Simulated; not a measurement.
# Atomic motion in the optical modes of SnS₂

SnS₂ (space group P6₃mc, No. 186). The arrows show how the atoms move in one of the vibrations at the zone centre; half a period later all arrows turn round. Modes computed with PBEsol by linear response (a plane-wave cutoff of 420 eV and 9 × 9 × 2 k-points), at the computed lattice constants.

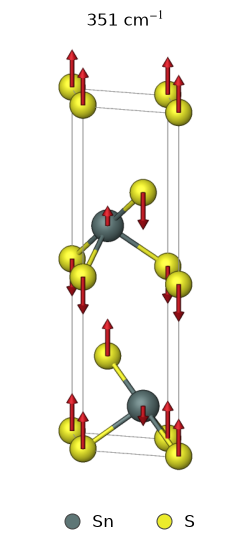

The mode at 351 cm⁻¹: S has 65 % of the kinetic energy.

SnS₂ normally takes another structure (P3̄m1). Its layers are held together partly by dispersion forces, which PBEsol leaves out, so spacings and soft modes between them are uncertain.

Measured cost: 52 s on 4 threads of Arm Neoverse V1, shared host (DFPT phonons, PBEsol, SnS2, 6 atoms, k-mesh 9×9×2, cutoff 420 eV).
